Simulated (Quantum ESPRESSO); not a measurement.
# Grüneisen parameters and expansion of AlP (F-43m)

Aim: how the vibrations of AlP shift with volume, and the expansion that follows.

Measurements to reproduce:
- heat capacity C_P per formula unit 42 J/mol/K and bulk modulus 86 GPa near room temperature (given in “High-Throughput Prediction of Finite-Temperature Properties using the Quasi-Harmonic Approximation”, 2016, arXiv:1603.06924)

Main program and level: Quantum ESPRESSO 7.5; DFT LDA, scalar-relativistic, plane waves, PseudoDojo norm-conserving pseudopotentials.

The database entry behind the starting cell differs from later determinations by our own check (0.1 to 0.3 % short, probably kX units), so it need not match the best structure at ambient conditions.

**1. The structure**

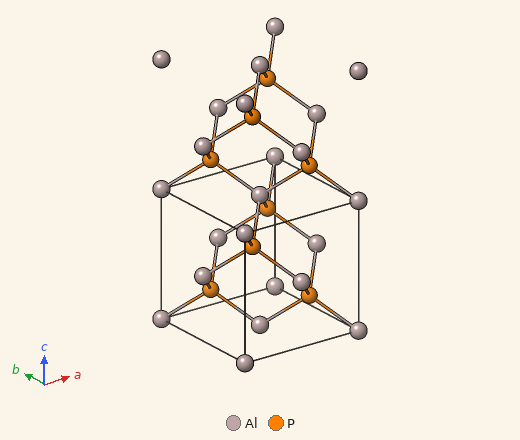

The starting structure, seen from a free direction (aluminium light grey, phosphorus orange). 1×1×2 cells are drawn. This picture shows the conventional cell, with its axes. Bonds to atoms that aren't drawn are left out. Some periodic images of atoms are drawn too.

**2. Probe on a coarse mesh**

Before spending time, one coarse run tells the gap and the pressure of the starting cell.

Input file probe.in:

```
 &control
    calculation='scf',
    prefix='x',
    outdir='./tmp',
    pseudo_dir='./pseudo',
    tprnfor=.true.,
    tstress=.true.,
    verbosity='high',
 /
 &system
    ibrav=0,
    nat=2,
    ntyp=2,
    ecutwfc=48.0,
    occupations='smearing',
    smearing='gaussian',
    degauss=0.01,
 /
 &electrons
    conv_thr=1.0d-07,
    mixing_beta=0.7,
    electron_maxstep=100,
 /
ATOMIC_SPECIES
 Al     26.9815  Al.upf
 P      30.9738  P.upf
CELL_PARAMETERS angstrom
     0.000000000    2.725500000    2.725500000
     2.725500000    0.000000000    2.725500000
     2.725500000    2.725500000    0.000000000
ATOMIC_POSITIONS crystal
 Al     0.000000000   0.000000000   0.000000000
 P      0.250000000   0.250000000   0.250000000
K_POINTS automatic
 6 6 6 0 0 0
```

Command:

```bash
$ OMP_NUM_THREADS=1 mpirun -n 8 pw.x -nk 8 -in probe.in > probe.out
```

The log of the run:

```text
Program PWSCF v.7.5

     This program is part of the open-source Quantum ESPRESSO suite
     for quantum simulation of materials; please cite
         "P. Giannozzi et al., J. Phys.:Condens. Matter 21 395502 (2009);
         "P. Giannozzi et al., J. Phys.:Condens. Matter 29 465901 (2017);
         "P. Giannozzi et al., J. Chem. Phys. 152 154105 (2020);
     in publications or presentations arising from this work. More details at

     Message from routine setup:
     using ibrav=0 with symmetry is DISCOURAGED, use correct ibrav instead

     G-vector sticks info
     --------------------
     sticks:   dense  smooth     PW     G-vecs:    dense   smooth      PW
     Sum         703     703    211                12339    12339    2085

     Using Slab Decomposition

     bravais-lattice index     =            0
     lattice parameter (alat)  =       7.2838  a.u.
     unit-cell volume          =     273.2531 (a.u.)^3
     number of atoms/cell      =            2
     number of atomic types    =            2
     number of electrons       =         8.00
     number of Kohn-Sham states=            8
     kinetic-energy cutoff     =      48.0000  Ry
     charge density cutoff     =     192.0000  Ry
     scf convergence threshold =      1.0E-07
     mixing beta               =       0.7000
     number of iterations used =            8  plain     mixing
     Exchange-correlation= SLA  PW   NOGX NOGC
                           (   1   4   0   0   0   0   0)

     celldm(1)=   7.283834  celldm(2)=   0.000000  celldm(3)=   0.000000
     celldm(4)=   0.000000  celldm(5)=   0.000000  celldm(6)=   0.000000

     crystal axes: (cart. coord. in units of alat)
               a(1) = (   0.000000   0.707107   0.707107 )
               a(2) = (   0.707107   0.000000   0.707107 )
               a(3) = (   0.707107   0.707107   0.000000 )

     reciprocal axes: (cart. coord. in units 2 pi/alat)
               b(1) = ( -0.707107  0.707107  0.707107 )
               b(2) = (  0.707107 -0.707107  0.707107 )
               b(3) = (  0.707107  0.707107 -0.707107 )

     PseudoPot. # 1 for Al read from file:
     ./pseudo/Al.upf
     Pseudo is Norm-conserving + core correction, Zval =  3.0
     Using radial grid of 1854 points,  6 beta functions with:
                l(1) =   0
                l(2) =   0
                l(3) =   1
                l(4) =   1
                l(5) =   2
                l(6) =   2

     PseudoPot. # 2 for P  read from file:
     ./pseudo/P.upf
     Pseudo is Norm-conserving + core correction, Zval =  5.0
     Using radial grid of 1298 points,  6 beta functions with:
                l(1) =   0
                l(2) =   0
                l(3) =   1
                l(4) =   1
                l(5) =   2
                l(6) =   2

     atomic species   valence    mass     pseudopotential
     Al                3.00    26.98150     Al( 1.00)
     P                 5.00    30.97380     P ( 1.00)

     24 Sym. Ops. (no inversion) found

                                    s                        frac. trans.

      isym =  1     identity

 cryst.   s( 1) = (     1          0          0      )
                  (     0          1          0      )
                  (     0          0          1      )

 cart.    s( 1) = (  1.0000000 -0.0000000  0.0000000 )
                  ( -0.0000000  1.0000000  0.0000000 )
                  ( -0.0000000  0.0000000  1.0000000 )

      isym =  2     180 deg rotation - cart. axis [0,0,1]

 cryst.   s( 2) = (     0          1         -1      )
                  (     1          0         -1      )
                  (     0          0         -1      )

 cart.    s( 2) = ( -1.0000000  0.0000000  0.0000000 )
                  (  0.0000000 -1.0000000  0.0000000 )
                  (  0.0000000 -0.0000000  1.0000000 )

      isym =  3     180 deg rotation - cart. axis [0,1,0]

 cryst.   s( 3) = (     0         -1          1      )
                  (     0         -1          0      )
                  (     1         -1          0      )

 cart.    s( 3) = ( -1.0000000 -0.0000000 -0.0000000 )
                  (  0.0000000  1.0000000 -0.0000000 )
                  (  0.0000000  0.0000000 -1.0000000 )

      isym =  4     180 deg rotation - cart. axis [1,0,0]

 cryst.   s( 4) = (    -1          0          0      )
                  (    -1          0          1      )
                  (    -1          1          0      )

 cart.    s( 4) = (  1.0000000  0.0000000 -0.0000000 )
                  ( -0.0000000 -1.0000000 -0.0000000 )
                  ( -0.0000000 -0.0000000 -1.0000000 )

      isym =  5     120 deg rotation - cart. axis [-1,-1,-1]

 cryst.   s( 5) = (     0          0          1      )
[...]
cart.    s( 5) = (  0.0000000  1.0000000 -0.0000000 )
[...]
isym =  6     120 deg rotation - cart. axis [-1,1,1]

 cryst.   s( 6) = (     1         -1          0      )
[...]
cart.    s( 6) = ( -0.0000000 -1.0000000 -0.0000000 )
[...]
isym =  7     120 deg rotation - cart. axis [1,1,-1]

 cryst.   s( 7) = (    -1          1          0      )
[...]
cart.    s( 7) = ( -0.0000000  1.0000000  0.0000000 )
[...]
isym =  8     120 deg rotation - cart. axis [1,-1,1]

 cryst.   s( 8) = (     0          0         -1      )
[...]
cart.    s( 8) = (  0.0000000 -1.0000000  0.0000000 )
[...]
isym =  9     120 deg rotation - cart. axis [1,1,1]

 cryst.   s( 9) = (     0          1          0      )
[...]
cart.    s( 9) = ( -0.0000000  0.0000000  1.0000000 )
[...]
isym = 10     120 deg rotation - cart. axis [-1,1,-1]

 cryst.   s(10) = (    -1          0          1      )
[...]
cart.    s(10) = (  0.0000000 -0.0000000  1.0000000 )
[...]
isym = 11     120 deg rotation - cart. axis [1,-1,-1]

 cryst.   s(11) = (     1          0         -1      )
[...]
cart.    s(11) = (  0.0000000  0.0000000 -1.0000000 )
[...]
isym = 12     120 deg rotation - cart. axis [-1,-1,1]

 cryst.   s(12) = (     0         -1          0      )
[...]
cart.    s(12) = ( -0.0000000 -0.0000000 -1.0000000 )
[...]
isym = 13     inv. 180 deg rotation - cart. axis [1,1,0]

 cryst.   s(13) = (     1          0         -1      )
[...]
cart.    s(13) = (  0.0000000 -1.0000000  0.0000000 )
[...]
occupation numbers
     1.0000   1.0000   1.0000   1.0000   0.0000   0.0000   0.0000   0.0000

          k = 0.1179 0.1179-0.1179 (  1525 PWs)   bands (ev):

    -6.3462   2.9828   4.6439   4.6439   8.3816   9.8057   9.8057  10.4313

     occupation numbers
     1.0000   1.0000   1.0000   1.0000   0.0000   0.0000   0.0000   0.0000

          k = 0.2357 0.2357-0.2357 (  1528 PWs)   bands (ev):

    -5.5464   0.4944   4.2689   4.2689   7.8048   9.8576   9.8576  12.6683

     occupation numbers
     1.0000   1.0000   1.0000   1.0000   0.0000   0.0000   0.0000   0.0000

          k =-0.3536-0.3536 0.3536 (  1538 PWs)   bands (ev):

    -4.9470  -0.7131   4.1184   4.1184   7.5642   9.6279   9.6279  12.9801

     occupation numbers
     1.0000   1.0000   1.0000   1.0000   0.0000   0.0000   0.0000   0.0000

          k = 0.2357 0.0000-0.0000 (  1511 PWs)   bands (ev):

    -6.2429   3.1604   4.1316   4.1316   8.3714   9.4480  10.6753  10.6753

     occupation numbers
     1.0000   1.0000   1.0000   1.0000   0.0000   0.0000   0.0000   0.0000

          k = 0.3536 0.1179-0.1179 (  1539 PWs)   bands (ev):

    -5.5950   1.2382   3.5283   3.6996   8.1754   9.7451  10.5649  11.2310

     occupation numbers
     1.0000   1.0000   1.0000   1.0000   0.0000   0.0000   0.0000   0.0000

          k =-0.2357-0.4714 0.4714 (  1547 PWs)   bands (ev):

    -4.8267  -0.3523   2.8522   3.6755   8.0915   9.8671  10.7492  12.1905

     occupation numbers
     1.0000   1.0000   1.0000   1.0000   0.0000   0.0000   0.0000   0.0000

          k =-0.1179-0.3536 0.3536 (  1526 PWs)   bands (ev):

    -5.0434   0.0499   2.6229   4.0573   8.5182   9.9003  10.4608  12.4956

     occupation numbers
     1.0000   1.0000   1.0000   1.0000   0.0000   0.0000   0.0000   0.0000

          k = 0.0000-0.2357 0.2357 (  1530 PWs)   bands (ev):

[...]
occupation numbers
[...]
k = 0.4714 0.0000-0.0000 (  1544 PWs)   bands (ev):

[...]
occupation numbers
[...]
k =-0.1179-0.5893 0.5893 (  1541 PWs)   bands (ev):

[...]
occupation numbers
[...]
k =-0.0000-0.4714 0.4714 (  1536 PWs)   bands (ev):

[...]
occupation numbers
[...]
k =-0.7071 0.0000 0.0000 (  1572 PWs)   bands (ev):

    -4.2738  -0.4821   2.7606   2.7606   6.3309   7.2253  15.8080  15.8082

     occupation numbers
     1.0000   1.0000   1.0000   1.0000   0.0000   0.0000   0.0000   0.0000

          k =-0.2357-0.4714 0.7071 (  1536 PWs)   bands (ev):

    -4.9118   0.4152   2.1676   3.2713   8.6424   9.6209  10.2852  13.0137

     occupation numbers
     1.0000   1.0000   1.0000   1.0000   0.0000   0.0000   0.0000   0.0000

          k =-0.1179-0.3536 0.5893 (  1544 PWs)   bands (ev):

    -4.4406  -0.1615   1.7069   2.8721   8.8412   9.7503  11.6824  12.4443

     occupation numbers
     1.0000   1.0000   1.0000   1.0000   0.0000   0.0000   0.0000   0.0000

          k =-0.7071 0.2357 0.0000 (  1536 PWs)   bands (ev):

    -4.2351  -0.2106   1.9315   2.1733   8.0988   9.0942  12.4386  12.7899

     occupation numbers
     1.0000   1.0000   1.0000   1.0000   0.0000   0.0000   0.0000   0.0000

     the Fermi energy is     5.7584 ev

!    total energy              =     -18.72366792 Ry
     estimated scf accuracy    <          8.6E-10 Ry
     smearing contrib. (-TS)   =      -0.00000000 Ry
     internal energy E=F+TS    =     -18.72366792 Ry

     The total energy is F=E-TS. E is the sum of the following terms:
     one-electron contribution =       3.26356066 Ry
     hartree contribution      =       1.82825574 Ry
     xc contribution           =      -6.34677376 Ry
     ewald contribution        =     -17.46871055 Ry

     convergence has been achieved in   6 iterations

     Forces acting on atoms (cartesian axes, Ry/au):

     atom    1 type  1   force =    -0.00000000    0.00000000    0.00000000
     atom    2 type  2   force =     0.00000000   -0.00000000   -0.00000000
     The non-local contrib.  to forces
     atom    1 type  1   force =     0.00000000   -0.00000000    0.00000000
     atom    2 type  2   force =     0.00000000   -0.00000000    0.00000000
     The ionic contribution  to forces
     atom    1 type  1   force =     0.00000000    0.00000000    0.00000000
     atom    2 type  2   force =    -0.00000000    0.00000000   -0.00000000
     The local contribution  to forces
     atom    1 type  1   force =    -0.00000000    0.00000000    0.00000000
     atom    2 type  2   force =     0.00000000    0.00000000    0.00000000
     The core correction contribution to forces
     atom    1 type  1   force =    -0.00000000   -0.00000000    0.00000000
     atom    2 type  2   force =    -0.00000000   -0.00000000    0.00000000
     The Hubbard contrib.    to forces
     atom    1 type  1   force =     0.00000000    0.00000000    0.00000000
     atom    2 type  2   force =     0.00000000    0.00000000    0.00000000
     The SCF correction term to forces
     atom    1 type  1   force =    -0.00000000    0.00000000    0.00000000
     atom    2 type  2   force =    -0.00000000    0.00000000    0.00000000

     Total force =     0.000000     Total SCF correction =     0.000000

     Computing stress (Cartesian axis) and pressure

          total   stress  (Ry/bohr**3)                   (kbar)     P=      -11.40
  -0.00007748   0.00000000   0.00000000          -11.40        0.00        0.00
   0.00000000  -0.00007748   0.00000000            0.00      -11.40        0.00
   0.00000000   0.00000000  -0.00007748            0.00        0.00      -11.40

     kinetic stress (kbar)   2443.72     -0.00     -0.00
                               -0.00   2443.72     -0.00
                               -0.00     -0.00   2443.72

     local   stress (kbar)   -916.66      0.00      0.00
                                0.00   -916.66      0.00
                                0.00      0.00   -916.66

     nonloc. stress (kbar)   2227.72     -0.00      0.00
                               -0.00   2227.72      0.00
                                0.00      0.00   2227.72

     hartree stress (kbar)    328.08      0.00     -0.00
                                0.00    328.08     -0.00
                               -0.00     -0.00    328.08

     exc-cor stress (kbar)   -177.38      0.00      0.00
                                0.00   -177.38      0.00
                                0.00      0.00   -177.38

     corecor stress (kbar)   -782.12     -0.00      0.00
                               -0.00   -782.12      0.00
                                0.00      0.00   -782.12

     ewald   stress (kbar)  -3134.74      0.00      0.00
                                0.00  -3134.74      0.00
                                0.00      0.00  -3134.74

     hubbard stress (kbar)      0.00      0.00      0.00
                                0.00      0.00      0.00
                                0.00      0.00      0.00

     DFT-D   stress (kbar)      0.00      0.00      0.00
[...]
XDM     stress (kbar)      0.00      0.00      0.00
[...]
dft-nl  stress (kbar)      0.00      0.00      0.00
                                0.00      0.00      0.00
                                0.00      0.00      0.00

     TS-vdW  stress (kbar)      0.00      0.00      0.00
                                0.00      0.00      0.00
                                0.00      0.00      0.00

     MDB     stress (kbar)      0.00      0.00      0.00
                                0.00      0.00      0.00
                                0.00      0.00      0.00

     3D-RISM stress (kbar)      0.00      0.00      0.00
                                0.00      0.00      0.00
                                0.00      0.00      0.00

     Writing all to output data dir ./tmp/x.save/ :
     XML data file, charge density, pseudopotentials, collected wavefunctions

   JOB DONE.
```

It took 1.3 s on 8 MPI ranks of Arm Neoverse V1, shared host; 9.7 s of CPU time.

This step gave:

```
volume per atom   : 20.25 Å³
pressure          : -1.140 GPa
gap on the k-mesh : 1.441 eV
```

The start is under -1.1 GPa at this level and looks like an insulator or semiconductor on this mesh.

(Continued in part 2 of 8.)

[Logs are printed without paths, hosts, clocks, repeated set-up lines and the standing remarks that a program may print on its own settings, such as how far it seeks lower states.]

[Hosts, paths, dates, database ids (printed as entryN), source tags and the programs' standing remarks are cut or masked in the printed files.]

[A step with changed settings may run another functional than the one named; its input shows which.]

[Of the runs on displaced cells, only some may be shown.]
